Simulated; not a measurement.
**LiPH2 (triplet): B2PLYP, RPA-PBE over vertical spin and charge gaps, 6-31G**

Aim: run LiPH2 (triplet) with these functionals over vertical spin and charge gaps, and hold them against the top wave-function level at the same points.

Computed with an electronic-structure code, Gaussian basis. Level: 6-31G, all electrons in the functionals, frozen cores in the correlation of double hybrids and RPA.

Plan: B2PLYP, RPA-PBE, at charge 0, triplet; charge 0, singlet; charge 0, quintet; charge 1, doublet; charge 1, quartet.

28 further runs of the same task are left out: 12 for a known fault of the program, 1 for a mislabelled method, 5 that didn't finish, 10 set aside as unsound or not needed.

### Step 1. What is computed

The geometry is a PBE0/def2-TZVP stationary point (not a proven minimum).

4 atoms, charge 0, spin multiplicity 3.

Atoms are counted from 1 here; the program's logs count them from 0.

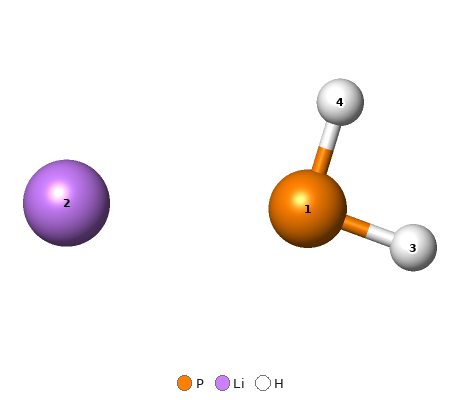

The structure; phosphorus orange, lithium purple, hydrogen white; atoms are numbered from 1 in the order of the file.

No dispersion term is added.

The geometry shown and the zero of energy belong to the point charge 0, triplet. The yardstick, FCI, and other wave-function levels (R restricted, U unrestricted, valence and pair active spaces) come from earlier runs.

### Step 2. B2PLYP, charge 0, triplet

in.yaml reads:

```yaml
crystal:
  periodic: [false, false, false]
  atoms:
    - {symbol: P, position_ang: [0.000000, 0.027316, 0.488956]}
    - {symbol: Li, position_ang: [0.000000, -0.001113, -2.577448]}
    - {symbol: H, position_ang: [0.000000, 0.504297, 1.836882]}
    - {symbol: H, position_ang: [0.000000, -1.336050, 0.886751]}
basis:
  gaussian: {orbitals: 6-31G}
magnetization: {spin_polarized: true, initial_magnetization: 2}
hamiltonian: {xc: {name: B2PLYP}}
correlation: {electrons: outside_noble_gas}
```

The run is started by

```sh
$ dft run in.yaml --threads 1 --pin off --events-out ev --progress --plain --max-ram 2393MiB
```

The program printed:

```text
Functional definition: B2PLYP
  name "B2PLYP"
  cite "Grimme, J. Chem. Phys. 124, 034108 (2006) doi:10.1063/1.2148954"
  cite "Becke, Phys. Rev. A 38, 3098 (1988) doi:10.1103/PhysRevA.38.3098"
  cite "Lee, Yang & Parr, Phys. Rev. B 37, 785 (1988) doi:10.1103/PhysRevB.37.785"
  parameter a = 0.53
  parameter c = 0.27
  exchange = (1 - a)*b88_x + a*exact_x
  correlation = (1 - c)*lyp_c + c*(mp2_os + mp2_ss)
330 factors; integrals over basis functions are off by at most 2.5e-4 eV
mean field evaluation 1: about -9516.8064 eV, gradient 3.5e0 eV
mean field evaluation 2: about -9516.8367 eV, gradient 3.5e0 eV
mean field evaluation 4: about -9517.0402 eV, gradient 4.4e-1 eV
mean field evaluation 8: about -9517.0463 eV, gradient 5.2e-2 eV
mean field evaluation 16: about -9517.0464 eV, gradient 1.8e-5 eV
mean field -9517.04636863 eV, -349.7450031615 hartree, gradient 5.3e-6 eV, S^2 2.003376; 0 other end points of the search recorded, 0 dependent functions left out
6 core orbitals not correlated: weight in the atoms' cores, before any rotation towards them, 1.000 or more for the frozen orbitals, at most 0.000 for the correlated occupied ones
reference -9517.04650621 eV, -349.7450082174 hartree; 5, 3 occupied and 15, 17 virtual orbitals, 330 factors
second order -1.70063454 eV of doubles, -0.00000000 eV of singles
Total energy: -9517.50567754 eV, -349.7618824524 hartree
```

It took 0.81 s on 1 thread of Intel Xeon Platinum 8488C, shared host.

From the report: ⟨S²⟩ of the determinant 2.003 (pure triplet: 2.00).

### Step 3. B2PLYP, charge 0, singlet

in.yaml: that of step 2 with these lines changed.

```diff
@@ -9,3 +9,3 @@
   gaussian: {orbitals: 6-31G}
-magnetization: {spin_polarized: true, initial_magnetization: 2}
+magnetization: {spin_polarized: true, initial_magnetization: 0}
 hamiltonian: {xc: {name: B2PLYP}}
```

Launched as before.

The program printed, cut to the lines that bear on the results:

```text
Functional definition: B2PLYP
  name "B2PLYP"
  cite "Grimme, J. Chem. Phys. 124, 034108 (2006) doi:10.1063/1.2148954"
  cite "Becke, Phys. Rev. A 38, 3098 (1988) doi:10.1103/PhysRevA.38.3098"
  cite "Lee, Yang & Parr, Phys. Rev. B 37, 785 (1988) doi:10.1103/PhysRevB.37.785"
[...]
330 factors; integrals over basis functions are off by at most 2.5e-4 eV
[...]
mean field -9517.48836353 eV, -349.7612461746 hartree, gradient 3.9e-6 eV, S^2 0.000000; 5 other end points of the search recorded, 0 dependent functions left out
6 core orbitals not correlated: weight in the atoms' cores, before any rotation towards them, 1.000 or more for the frozen orbitals, at most 0.000 for the correlated occupied ones
reference -9517.48850853 eV, -349.7612515032 hartree; 4, 4 occupied and 16, 16 virtual orbitals, 330 factors
second order -2.24020542 eV of doubles, -0.00000000 eV of singles
Total energy: -9518.09336400 eV, -349.7834795315 hartree
```

It took 2.1 s on 1 thread of Intel Xeon Platinum 8488C, shared host.

From the report: ⟨S²⟩ of the determinant 0.000 (pure singlet: 0.00).

From charge 0, triplet: -0.588 eV.

### Step 4. B2PLYP, charge 0, quintet

in.yaml: that of step 3 with these lines changed.

```diff
@@ -9,3 +9,3 @@
   gaussian: {orbitals: 6-31G}
-magnetization: {spin_polarized: true, initial_magnetization: 0}
+magnetization: {spin_polarized: true, initial_magnetization: 4}
 hamiltonian: {xc: {name: B2PLYP}}
```

Same command.

The program printed, cut to the lines that bear on the results:

```text
Functional definition: B2PLYP
  name "B2PLYP"
  cite "Grimme, J. Chem. Phys. 124, 034108 (2006) doi:10.1063/1.2148954"
  cite "Becke, Phys. Rev. A 38, 3098 (1988) doi:10.1103/PhysRevA.38.3098"
  cite "Lee, Yang & Parr, Phys. Rev. B 37, 785 (1988) doi:10.1103/PhysRevB.37.785"
[...]
330 factors; integrals over basis functions are off by at most 2.5e-4 eV
[...]
mean field -9510.39875850 eV, -349.5007079952 hartree, gradient 3.6e-6 eV, S^2 6.001641; 6 other end points of the search recorded, 0 dependent functions left out
6 core orbitals not correlated: weight in the atoms' cores, before any rotation towards them, 1.000 or more for the frozen orbitals, at most 0.000 for the correlated occupied ones
reference -9510.39890313 eV, -349.5007133100 hartree; 6, 2 occupied and 14, 18 virtual orbitals, 330 factors
second order -1.38396535 eV of doubles, -0.00000000 eV of singles
Total energy: -9510.77257377 eV, -349.5144454529 hartree
```

Run time: 1.5 s. Hardware: 1 thread of Intel Xeon Platinum 8488C, shared host.

From the report: ⟨S²⟩ of the determinant 6.002 (pure quintet: 6.00).

From charge 0, triplet: +6.733 eV.

### Step 5. B2PLYP, charge 1, doublet

in.yaml: that of step 4 with these lines changed.

```diff
@@ -9,3 +9,4 @@
   gaussian: {orbitals: 6-31G}
-magnetization: {spin_polarized: true, initial_magnetization: 4}
+total_charge: 1
+magnetization: {spin_polarized: true, initial_magnetization: 1}
 hamiltonian: {xc: {name: B2PLYP}}
```

The command is unchanged.

The program printed, cut to the lines that bear on the results:

```text
Functional definition: B2PLYP
  name "B2PLYP"
  cite "Grimme, J. Chem. Phys. 124, 034108 (2006) doi:10.1063/1.2148954"
  cite "Becke, Phys. Rev. A 38, 3098 (1988) doi:10.1103/PhysRevA.38.3098"
  cite "Lee, Yang & Parr, Phys. Rev. B 37, 785 (1988) doi:10.1103/PhysRevB.37.785"
[...]
330 factors; integrals over basis functions are off by at most 2.5e-4 eV
[...]
mean field -9512.28104372 eV, -349.5698807009 hartree, gradient 7.4e-6 eV, S^2 0.754552; 0 other end points of the search recorded, 0 dependent functions left out
6 core orbitals not correlated: weight in the atoms' cores, before any rotation towards them, 1.000 or more for the frozen orbitals, at most 0.000 for the correlated occupied ones
reference -9512.28120306 eV, -349.5698865566 hartree; 4, 3 occupied and 16, 17 virtual orbitals, 330 factors
second order -1.66107363 eV of doubles, -0.00000000 eV of singles
Total energy: -9512.72969294 eV, -349.5863682557 hartree
```

Wall time 0.78 s (1 thread of Intel Xeon Platinum 8488C, shared host).

From the report: ⟨S²⟩ of the determinant 0.755 (pure doublet: 0.75).

From charge 0, triplet: +4.776 eV.

### Step 6. B2PLYP, charge 1, quartet

in.yaml: that of step 5 with these lines changed.

```diff
@@ -10,3 +10,3 @@
 total_charge: 1
-magnetization: {spin_polarized: true, initial_magnetization: 1}
+magnetization: {spin_polarized: true, initial_magnetization: 3}
 hamiltonian: {xc: {name: B2PLYP}}
```

Same command.

The program printed, cut to the lines that bear on the results:

```text
Functional definition: B2PLYP
  name "B2PLYP"
  cite "Grimme, J. Chem. Phys. 124, 034108 (2006) doi:10.1063/1.2148954"
  cite "Becke, Phys. Rev. A 38, 3098 (1988) doi:10.1103/PhysRevA.38.3098"
  cite "Lee, Yang & Parr, Phys. Rev. B 37, 785 (1988) doi:10.1103/PhysRevB.37.785"
[...]
330 factors; integrals over basis functions are off by at most 2.5e-4 eV
[...]
mean field -9506.44637822 eV, -349.3554606988 hartree, gradient 6.7e-6 eV, S^2 3.752112; 2 other end points of the search recorded, 0 dependent functions left out
6 core orbitals not correlated: weight in the atoms' cores, before any rotation towards them, 1.000 or more for the frozen orbitals, at most 0.000 for the correlated occupied ones
reference -9506.44652156 eV, -349.3554659666 hartree; 5, 2 occupied and 15, 18 virtual orbitals, 330 factors
second order -1.38477927 eV of doubles, -0.00000000 eV of singles
Total energy: -9506.82041197 eV, -349.3692061855 hartree
```

Wall time 1.1 s (1 thread of Intel Xeon Platinum 8488C, shared host).

From the report: ⟨S²⟩ of the determinant 3.752 (pure quartet: 3.75).

From charge 0, triplet: +10.685 eV.

### Step 7. RPA-PBE, charge 0, triplet

in.yaml: that of step 6 with these lines changed.

```diff
@@ -9,5 +9,4 @@
   gaussian: {orbitals: 6-31G}
-total_charge: 1
-magnetization: {spin_polarized: true, initial_magnetization: 3}
-hamiltonian: {xc: {name: B2PLYP}}
-correlation: {electrons: outside_noble_gas}
+magnetization: {spin_polarized: true, initial_magnetization: 2}
+hamiltonian: {xc: {name: PBE}}
+correlation: {method: rpa, electrons: outside_noble_gas}
```

Launched as before.

The program printed, cut to the lines that bear on the results:

```text
Functional definition: PBE
  name "PBE"
  cite "Perdew, Burke & Ernzerhof, Phys. Rev. Lett. 77, 3865 (1996) doi:10.1103/PhysRevLett.77.3865"
  parent pbe
[...]
330 factors; integrals over basis functions are off by at most 2.5e-4 eV
[...]
mean field -9517.28145674 eV, -349.7536424901 hartree, gradient 9.8e-6 eV, S^2 2.001569; 0 other end points of the search recorded, 0 dependent functions left out
6 core orbitals not correlated: weight in the atoms' cores, before any rotation towards them, 1.000 or more for the frozen orbitals, at most 0.000 for the correlated occupied ones
reference -9503.08167378 eV, -349.2318100912 hartree; 5, 3 occupied and 15, 17 virtual orbitals, 330 factors
Total energy: -9506.57966151 eV, -349.3603587695 hartree
```

Wall time 0.66 s (1 thread of Intel Xeon Platinum 8488C, shared host).

From the report: ⟨S²⟩ of the determinant 2.002 (pure triplet: 2.00).

### Step 8. RPA-PBE, charge 0, singlet

in.yaml: that of step 7 with these lines changed.

```diff
@@ -9,3 +9,3 @@
   gaussian: {orbitals: 6-31G}
-magnetization: {spin_polarized: true, initial_magnetization: 2}
+magnetization: {spin_polarized: true, initial_magnetization: 0}
 hamiltonian: {xc: {name: PBE}}
```

Launched as before.

The program printed, cut to the lines that bear on the results:

```text
Functional definition: PBE
  name "PBE"
  cite "Perdew, Burke & Ernzerhof, Phys. Rev. Lett. 77, 3865 (1996) doi:10.1103/PhysRevLett.77.3865"
  parent pbe
[...]
330 factors; integrals over basis functions are off by at most 2.5e-4 eV
[...]
mean field -9518.06157346 eV, -349.7823112506 hartree, gradient 2.2e-6 eV, S^2 0.319764; 10 other end points of the search recorded, 0 dependent functions left out
6 core orbitals not correlated: weight in the atoms' cores, before any rotation towards them, 1.000 or more for the frozen orbitals, at most 0.000 for the correlated occupied ones
reference -9502.85014982 eV, -349.2233017428 hartree; 4, 4 occupied and 16, 16 virtual orbitals, 330 factors
Total energy: -9507.07206330 eV, -349.3784542015 hartree
```

Wall time 4.1 s (1 thread of Intel Xeon Platinum 8488C, shared host).

From the report: ⟨S²⟩ of the determinant 0.320 (pure singlet: 0.00).

From charge 0, triplet: -0.492 eV.

### Step 9. RPA-PBE, charge 0, quintet

in.yaml: that of step 8 with these lines changed.

```diff
@@ -9,3 +9,3 @@
   gaussian: {orbitals: 6-31G}
-magnetization: {spin_polarized: true, initial_magnetization: 0}
+magnetization: {spin_polarized: true, initial_magnetization: 4}
 hamiltonian: {xc: {name: PBE}}
```

Launched as before.

The program printed, cut to the lines that bear on the results:

```text
Functional definition: PBE
  name "PBE"
  cite "Perdew, Burke & Ernzerhof, Phys. Rev. Lett. 77, 3865 (1996) doi:10.1103/PhysRevLett.77.3865"
  parent pbe
[...]
330 factors; integrals over basis functions are off by at most 2.5e-4 eV
[...]
mean field -9510.79830364 eV, -349.5153910082 hartree, gradient 9.6e-6 eV, S^2 6.000352; 9 other end points of the search recorded, 0 dependent functions left out
6 core orbitals not correlated: weight in the atoms' cores, before any rotation towards them, 1.000 or more for the frozen orbitals, at most 0.000 for the correlated occupied ones
reference -9496.74931605 eV, -348.9991002371 hartree; 6, 2 occupied and 14, 18 virtual orbitals, 330 factors
Total energy: -9500.07900579 eV, -349.1214640778 hartree
```

It took 2.8 s on 1 thread of Intel Xeon Platinum 8488C, shared host.

From the report: ⟨S²⟩ of the determinant 6.000 (pure quintet: 6.00).

From charge 0, triplet: +6.501 eV.

### Step 10. RPA-PBE, charge 1, doublet

in.yaml: that of step 9 with these lines changed.

```diff
@@ -9,3 +9,4 @@
   gaussian: {orbitals: 6-31G}
-magnetization: {spin_polarized: true, initial_magnetization: 4}
+total_charge: 1
+magnetization: {spin_polarized: true, initial_magnetization: 1}
 hamiltonian: {xc: {name: PBE}}
```

Same command.

The program printed, cut to the lines that bear on the results:

```text
Functional definition: PBE
  name "PBE"
  cite "Perdew, Burke & Ernzerhof, Phys. Rev. Lett. 77, 3865 (1996) doi:10.1103/PhysRevLett.77.3865"
  parent pbe
[...]
330 factors; integrals over basis functions are off by at most 2.5e-4 eV
[...]
mean field -9512.34017773 eV, -349.5720538356 hartree, gradient 2.3e-6 eV, S^2 0.752348; 0 other end points of the search recorded, 0 dependent functions left out
6 core orbitals not correlated: weight in the atoms' cores, before any rotation towards them, 1.000 or more for the frozen orbitals, at most 0.000 for the correlated occupied ones
reference -9498.53489795 eV, -349.0647191614 hartree; 4, 3 occupied and 16, 17 virtual orbitals, 330 factors
Total energy: -9501.52224784 eV, -349.1745022448 hartree
```

Wall time 0.63 s (1 thread of Intel Xeon Platinum 8488C, shared host).

From the report: ⟨S²⟩ of the determinant 0.752 (pure doublet: 0.75).

From charge 0, triplet: +5.057 eV.

### Step 11. RPA-PBE, charge 1, quartet

in.yaml: that of step 10 with these lines changed.

```diff
@@ -10,3 +10,3 @@
 total_charge: 1
-magnetization: {spin_polarized: true, initial_magnetization: 1}
+magnetization: {spin_polarized: true, initial_magnetization: 3}
 hamiltonian: {xc: {name: PBE}}
```

Launched as before.

The program printed, cut to the lines that bear on the results:

```text
Functional definition: PBE
  name "PBE"
  cite "Perdew, Burke & Ernzerhof, Phys. Rev. Lett. 77, 3865 (1996) doi:10.1103/PhysRevLett.77.3865"
  parent pbe
[...]
330 factors; integrals over basis functions are off by at most 2.5e-4 eV
[...]
mean field -9506.56616608 eV, -349.3598628215 hartree, gradient 4.8e-6 eV, S^2 3.751309; 3 other end points of the search recorded, 0 dependent functions left out
6 core orbitals not correlated: weight in the atoms' cores, before any rotation towards them, 1.000 or more for the frozen orbitals, at most 0.000 for the correlated occupied ones
reference -9493.05541425 eV, -348.8633518496 hartree; 5, 2 occupied and 15, 18 virtual orbitals, 330 factors
Total energy: -9496.06721189 eV, -348.9740333714 hartree
```

Run time: 1.2 s. Hardware: 1 thread of Intel Xeon Platinum 8488C, shared host.

From the report: ⟨S²⟩ of the determinant 3.751 (pure quartet: 3.75).

From charge 0, triplet: +10.512 eV.

### Step 12. The comparison

The yardstick is full CI for this spin, exact in this basis with these frozen cores. It comes from earlier runs at the same points. Energies in eV, counted from charge 0, triplet; blanks weren't run or aren't comparable.

```tsv
level	triplet to singlet	triplet to quintet	ionisation to the doublet cation	ionisation to the quartet cation
FCI	-0.371	6.453	4.643	10.246
B2PLYP	-0.588	6.733	4.776	10.685
RPA-PBE	-0.492	6.501	5.057	10.512
```

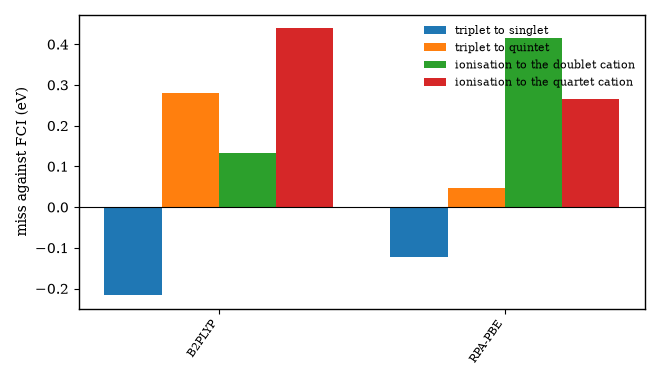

Misses of the gaps against FCI.

Largest miss and mean time a point (FCI took 35 s a point; shared hosts):

```tsv
level	largest miss (eV)	where	time a point
B2PLYP	+0.439	ionisation to the quartet cation	1.3 s
RPA-PBE	+0.414	ionisation to the doublet cation	1.9 s
```

### Step 13. Summary of results

| quantity | value |
| --- | --- |
| triplet to singlet, FCI | -0.371 eV |
| triplet to quintet, FCI | 6.453 eV |
| ionisation to the doublet cation, FCI | 4.643 eV |
| ionisation to the quartet cation, FCI | 10.246 eV |
| largest miss, B2PLYP | +0.439 eV (ionisation to the quartet cation) |
| largest miss, RPA-PBE | +0.414 eV (ionisation to the doublet cation) |

What this shows: Of the functionals, RPA-PBE keep the smallest largest miss at the points compared (at most 0.414 eV) and B2PLYP strays most (0.439 eV, at ionisation to the quartet cation). RPA-PBE clearly breaks the spin symmetry at some points (⟨S²⟩ up to 0.32 above the pure value), so energy there is bought with a mixed spin. Functionals and the yardstick converge differently with the basis, so part of each miss in 6-31G is the basis.
